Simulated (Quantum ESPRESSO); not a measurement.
# Atoms in SbI₃

SbI₃ (space group R3̄, No. 148), with a = 7.276 Å and c = 19.855 Å. This is the relaxed structure, by LDA in Quantum ESPRESSO.

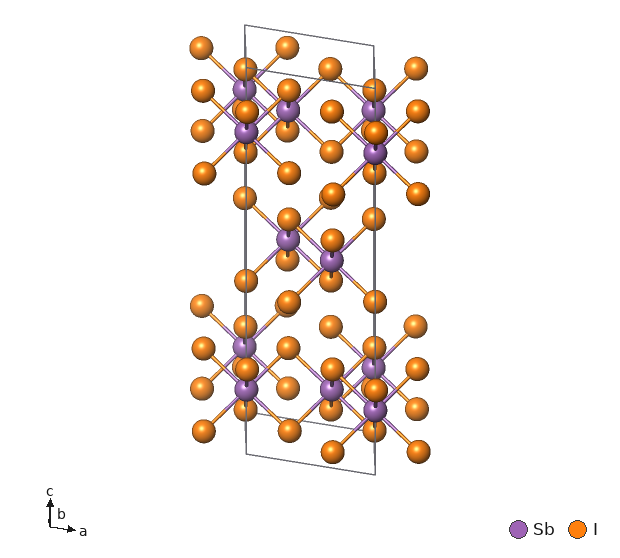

Thin lines mark the conventional cell. Atoms beyond the cell are drawn where they complete the neighbours of those inside.

Each Sb has six I neighbours, 2.98–3.01 Å away, at the corners of an octahedron. The SbI₆ octahedra share edges with one another. Each I is bound to two Sb. The bonds drawn link the atoms into layers; none run from one layer to the next.

With 6 formula units in a cell of 910.2 Å³ the density is 5.50 g/cm³.

Measured cost: 22 min on 4 MPI ranks of Intel Xeon Platinum 8259CL at 2.50GHz (Skylake/Cascade Lake), shared host (Quantum ESPRESSO's pw.x, cell relaxation, LDA, SbI3, 8 atoms, k-mesh 3×3×3, cutoff 612.3 eV).

[This study's Quantum ESPRESSO runs used version 7.5.]
